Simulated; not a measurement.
# What a zero-field muon signal says of the site in PbF2

The database entry behind the starting cell differs from later determinations by our own check (about 0.2 % short), so it need not match the best structure at ambient conditions.

Positive muons stop in PbF2. The zero-field polarisation below is simulated for a site relaxed by PBE, from the dipoles of the nearest spin-1/2 nuclei alone.

Zero field, powder, muon with the nuclei of the cluster table alone, static positions. Muon polarisation, P(t) against time:

| time (μs) | muon polarisation, P(t) |
| --- | --- |
| 0 | 1 |
| 2 | 0.594 |
| 4 | 0.160 |
| 6 | -0.00122 |
| 8 | 0.113 |
| 10 | 0.435 |
| 12 | 0.928 |
| 14 | 0.719 |

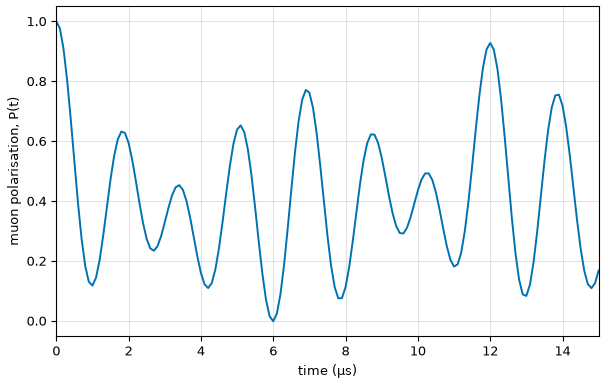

Muon polarisation, P(t) against time.

**Question.** Which nuclei are coupled to the muon, and how far away are they?

The cluster is ¹⁹F at 1.08 Å and ¹⁹F at 1.23 Å. The muon's nearest atoms: F 1.08 Å, F 1.23 Å, Pb 2.53 Å, Pb 2.60 Å. Other geometries may fit nearly as well.

Measured cost of this study's runs, whether or not they are used above (relaxation of atoms and fields at the nuclei, HPb8F16, 25 atoms, k-mesh 2×2×2, cutoff 420 eV), all on 2 threads of Arm Neoverse V1, shared host:

| level | charge | runs | wall time |
| --- | --- | --- | --- |
| PBE | +1 | 2 | 2 to 3.3 min each |
| PBE, spin-polarised | 0 | 2 | 10 to 14 min each |

[Hosts, paths, dates, database ids (printed as entryN), source tags and the programs' standing remarks are cut or masked in the printed files.]
